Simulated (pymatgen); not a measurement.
# What a change of the lattice constants does to the lines of MnI₂

MnI₂, trigonal, space group P3̄m1 (No. 164), with a = 4.160 Å and c = 6.820 Å. Kinematic patterns for X-rays of 0.7749 Å, computed for this cell and for copies with all axes scaled by +1.0 % and +2.0 %.

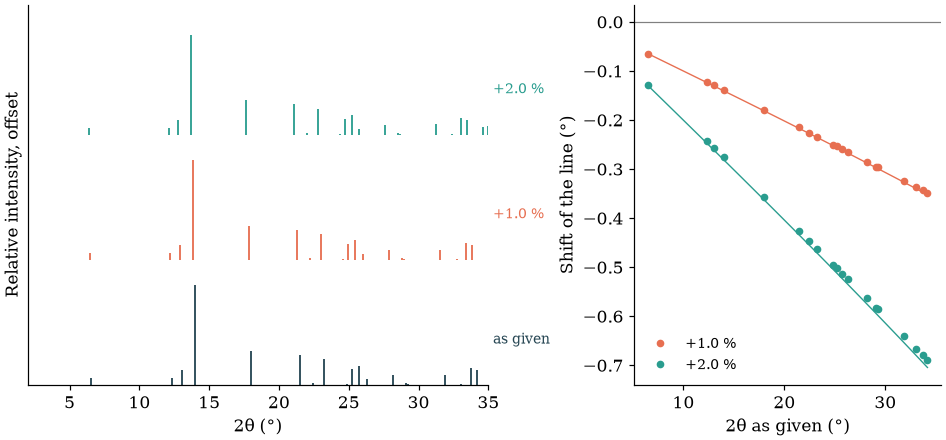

When every axis grows by 2.0 %, (001) at 6.51° moves by −0.13° and (114) at 34.17° by −0.69°. Differentiating Bragg's law gives Δ(2θ) = −2 tan θ · Δd/d (the curves on the right), so the same strain shifts lines at high angles most. That's why lattice constants are best taken from them.

What the underlying runs cost (pymatgen, X-ray powder pattern, MnI2): 3 runs, 1.9 to 2 s each, on 1 thread of Arm Neoverse N1, shared host.
